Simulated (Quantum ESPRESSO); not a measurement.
# Neighbours in Ti, shell by shell

Titanium (Ti), cubic, space group Im3̄m (No. 229); a = 3.209 Å. The picture shows the structure after relaxing cell and atoms with PBEsol in Quantum ESPRESSO.

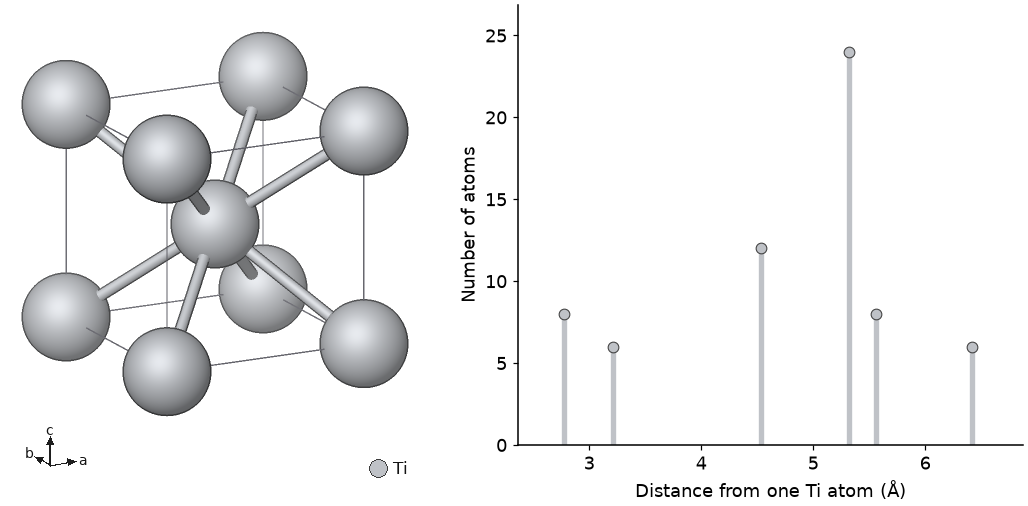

Counting outward from one Ti, the atoms come in shells: 8 Ti at 2.78 Å, 6 Ti at 3.21 Å, 12 Ti at 4.54 Å and 24 Ti at 5.32 Å. Eight nearest neighbours with six more only 15 % farther out mark a body-centred cubic lattice. These are the distances at which a pair distribution function of the crystal peaks.

| distance (Å) | element | atoms |
| --- | --- | --- |
| 2.779 | Ti | 8 |
| 3.209 | Ti | 6 |
| 4.538 | Ti | 12 |
| 5.322 | Ti | 24 |
| 5.558 | Ti | 8 |
| 6.418 | Ti | 6 |

The run (Quantum ESPRESSO's pw.x, cell relaxation, PBEsol, Ti, 1 atom, k-mesh 12×12×12, cutoff 1142.9 eV) took 83 s on 8 MPI ranks of Intel Xeon at 2.50GHz (Skylake/Cascade Lake), shared host.

[This study's Quantum ESPRESSO runs used version 7.5.]
